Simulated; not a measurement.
# How BeS expands on heating

BeS, cubic, space group F4̄3m (No. 216), a = 4.816 Å. Computed with PBE+D3(BJ) phonons from the program in the quasi-harmonic approximation.

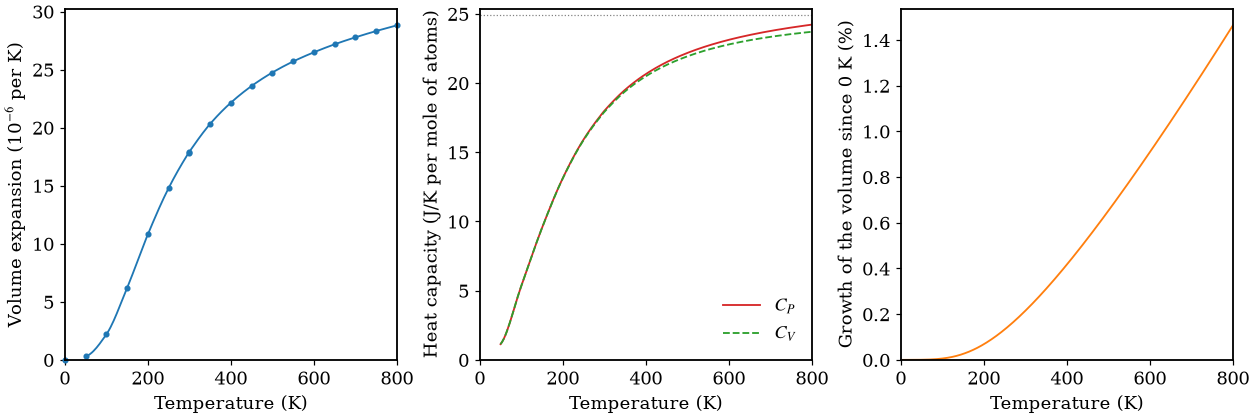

At 300 K the volume grows by 17.9 × 10⁻⁶ per kelvin, which is 6.0 × 10⁻⁶ for a length. At 800 K the heat capacity at constant pressure exceeds that at constant volume by 0.5 J/K per mole of atoms. From 0 to 800 K the volume grows by 1.46 % in all. The quasi-harmonic approximation behind this lets the phonons depend on the volume and on nothing else, which fails near melting.

The run (DFPT phonons and thermal expansion, PBE+D3(BJ), BeS, 2 atoms, k-mesh 8×8×8, cutoff 487.2 eV, q-mesh 4×4×4) took 2.4 min on 4 threads of Arm Neoverse V2, shared host.
